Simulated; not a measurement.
# Si (model structure): convergence and level of theory in optics, part 2 of 2

How far do the settings move the optical read-outs of Si (model structure)? The structure is a model built here, which may or may not match a known phase.

DFT, PBE, plane-wave PAW, default files, scalar-relativistic, independent-particle optical response without local fields.

So far. Step 4 (Cutoff, 300 eV): The strongest peak stays at 3.83 eV, in 73 % of the base run's time. Step 5 (Coarser mesh, 9×9×1): The strongest peak stays at 3.83 eV, in 40 % of the base run's time.

### 7. Functional PBEsol (continued)

Level of this step: DFT, PBEsol, plane-wave PAW, default files, scalar-relativistic, independent-particle optical response without local fields.

The absorbance of the free sheet has structure finer than the step of the table below, so its rows give means over 0.5 eV, whole bins alone (the curve runs from 0.3 to 12 eV). Peaks (eV: height): base run 1.65: 11.4, 3.85: 30.9; functional PBEsol 1.65: 11.4, 3.80: 30.3.

The runs together. Absorbance of the free sheet against photon energy; means over each step:

| photon energy (eV) | base run (%) | functional PBEsol (%) |
| --- | --- | --- |
| 1.0 | 3.45 | 3.50 |
| 1.5 | 7.36 | 7.52 |
| 2.0 | 3.77 | 3.69 |
| 2.5 | 1.54 | 1.53 |
| 3.0 | 1.50 | 1.68 |
| 3.5 | 8.34 | 11.7 |
| 4.0 | 21.3 | 19.9 |
| 4.5 | 12.6 | 11.8 |
| 5.0 | 8.18 | 7.79 |
| 5.5 | 5.76 | 5.53 |
| 6.0 | 4.40 | 4.23 |
| 6.5 | 3.87 | 3.74 |
| 7.0 | 2.58 | 2.49 |
| 7.5 | 2.10 | 2.03 |
| 8.0 | 1.70 | 1.64 |
| 8.5 | 1.41 | 1.37 |
| 9.0 | 1.12 | 1.09 |
| 9.5 | 1.09 | 1.06 |
| 10.0 | 1.04 | 1.02 |
| 10.5 | 0.851 | 0.842 |
| 11.0 | 0.700 | 0.682 |
| 11.5 | 0.824 | 0.776 |

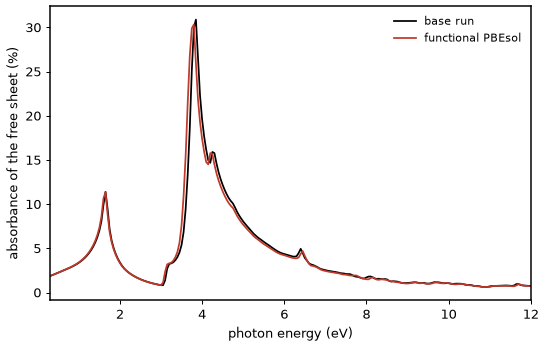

Absorbance of the free sheet against photon energy.

The strongest peak goes from 3.83 to 3.78 eV, at about the same cost.

### 8. Line width, 0.03 eV

The broadening is typed; it stands in for lifetimes and for the finite mesh, and it sets peak heights.

This step: DFT, PBE, plane-wave PAW, default files, scalar-relativistic, independent-particle optical response without local fields.

input.yaml

```yaml
crystal:
  lattice:
    - [3.868177995, 0.0, 0.0]
    - [1.9340889975, 3.34994041, 0.0]
    - [0.0, 0.0, 15.45]
  atoms:
    - { symbol: Si, position: [0.0, 0.0, 0.4853421531] }
    - { symbol: Si, position: [0.6666666667, 0.6666666667, 0.5146578469] }
kpoints:
  mp_grid: { grid: [11, 11, 1] }
scf:
  occupations: { method: fermi_dirac, width: 0.1 }
hamiltonian:
  xc: pbe
  pseudopotentials: { kind: paw }
output:
  optics:
    e_range: [0, 12]
    de: 0.05
    sigma: 0.03
    drude_damping: 0.1
    nscf_kmesh: { grid: [18, 18, 1] }
    bands: { spectra_wanted_up_to: 12 }
```

The run is started by

```sh
> dft run input.yaml --threads 4 --pin off --max-ram 8192MiB --backend cpu --events-out ev --progress --plain --runs-dir out
```

Numbers of over 12 decimals in the logs are rounded to 6 here.

Log:

```text
[...]
Crystal: 2 atoms, lattice volume = 200.204 Å³
Basis set: ecut = 420 eV, 3939 PW (Γ)
Bands: 8, of which v1, the nominal top of the filled ones, is band 4 counted from 1 (3 counted from 0)
[...]
k-points: 16 of 121
[...]
SCF 1 converged in 7 iterations: F = -1270.342489 eV  dr2 = 8.24e-12
[...]
SCF converged after 7 iterations
Free energy (F): -1270.342489 eV
[...]
Fermi energy:    -2.388687 eV
[...]
(head of the table of spectra)
# intraband_term = drude
# n_periodic_directions = 2
[...]
# eps1_interband_at_0_completed(xx yy zz) = 24.433593 24.433593 1.973073
# k_sum = mesh_cells
# eps2_relative_error = 0.0018
# drude_weight_relative_error = 0.0013
# eps1_interband_at_0_relative_error = 0.0037
# f_sum_interband_n_eff(xx yy zz) = 7.005513 7.005513 6.913613
# f_sum_interband_n_eff_momentum_only(xx yy zz) = 8.560016 8.560016 8.721173
# fermi_ev = -2.384049
# fermi_mp_grid = 18 18 1
# fermi_mp_shift = 0 0 0
# occupation_method = fermi_dirac
# smearing_width_ev = 1e-1
# drude_damping_ev = 1e-1
[...]
# drude_plasma_energy_ev(xx yy zz) = 0.729271 0.729271 0.000000
# f_sum_intraband_n_eff(xx yy zz) = 0.077221 0.077221 0.000000
# f_sum_n_eff(xx yy zz) = 7.082734 7.082734 6.913613 of n_electrons = 8.000000
```

Wall time 12 s (4 threads of Arm Neoverse V2, shared host); peak memory 1 GiB; 48 s of CPU time.

Numbers from this step:

| Item | Value |
| --- | --- |
| strongest absorbance peak | 3.838 eV |
| peak absorbance | 32.56 % |
| spectra valid up to | 19.47 eV |
| program's estimate of the k-sum error in Im epsilon | 0.18 % |

The absorbance of the free sheet has structure finer than the step of the table below, so its rows give means over 1 eV, whole bins alone (the curve runs from 0.3 to 12 eV). Peaks (eV: height): base run 1.6: 11.4, 3.9: 30.9; line width, 0.03 eV 1.6: 12.5, 3.9: 32.3.

The runs together. Absorbance of the free sheet against photon energy; means over each step:

| photon energy (eV) | base run (%) | line width, 0.03 eV (%) |
| --- | --- | --- |
| 1 | 3.73 | 3.73 |
| 2 | 4.63 | 4.63 |
| 3 | 2.07 | 2.06 |
| 4 | 17.4 | 17.3 |
| 5 | 8.38 | 8.38 |
| 6 | 4.63 | 4.63 |
| 7 | 2.68 | 2.67 |
| 8 | 1.73 | 1.73 |
| 9 | 1.15 | 1.15 |
| 10 | 1.03 | 1.03 |
| 11 | 0.741 | 0.741 |

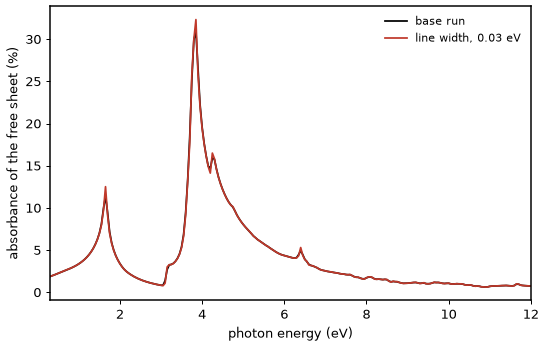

Absorbance of the free sheet, plotted against photon energy.

The strongest peak hardly moves (3.834 to 3.838 eV), at about the same cost.

### 9. The ladder

Missteps, static runs and runs along another axis are left out of this table.

Times are for 4 threads of Arm Neoverse V2, shared host. The runs compared:

| no. | run | strongest absorbance peak (eV) | time | memory (GiB) |
| --- | --- | --- | --- | --- |
| 1 | spectrum | 3.834 | 12 s | 1.1 |
| 2 | cutoff, 300 eV | 3.832 | 9 s | 0.94 |
| 3 | coarser mesh, 9×9×1 | 3.834 | 4.9 s | 0.89 |
| 4 | functional PBEsol | 3.780 | 12 s | 1.1 |
| 5 | line width, 0.03 eV | 3.838 | 12 s | 1.0 |

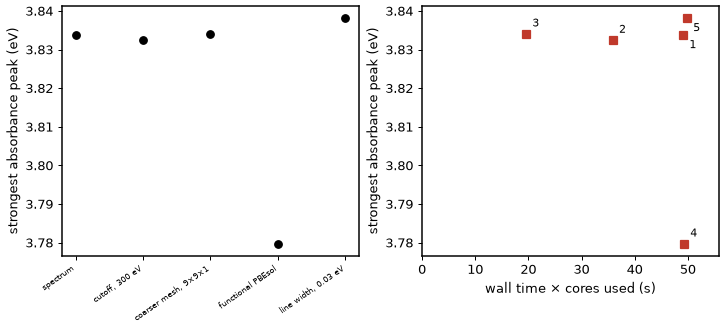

The series as plots; the last panel sets the first result against cost, with the runs numbered as in the table.

### 10. Summary of results

* strongest absorbance peak: 3.83 eV
* peak absorbance: 31.2 %

What this shows: In the base run the highest peak of the absorbance, the carriers’ rise at the lowest energies apart, is 31.2 % of normally incident light, at 3.83 eV (E ∥ x, up to 12 eV). The carriers' damping of 0.1 eV is typed, not computed; it shapes the response at the lowest energies. In the base run the cell is 15.4 Å high, and the in-plane polarisability is (ε − 1) times that height over 4π; a run in another cell uses its own height. The bands touch at points that the ground state's mesh misses, so this is a semimetal, and its carriers come from the smearing. The Fermi-Dirac width of 0.1 eV acts as an electron temperature of 1200 K in the carriers' term.

[Logs are printed without paths, hosts, clocks, repeated set-up lines and the standing remarks that a program may print on its own settings, such as how far it seeks lower states.]

[Hosts, paths, dates, database ids (printed as entryN), source tags and the programs' standing remarks are cut or masked in the printed files.]
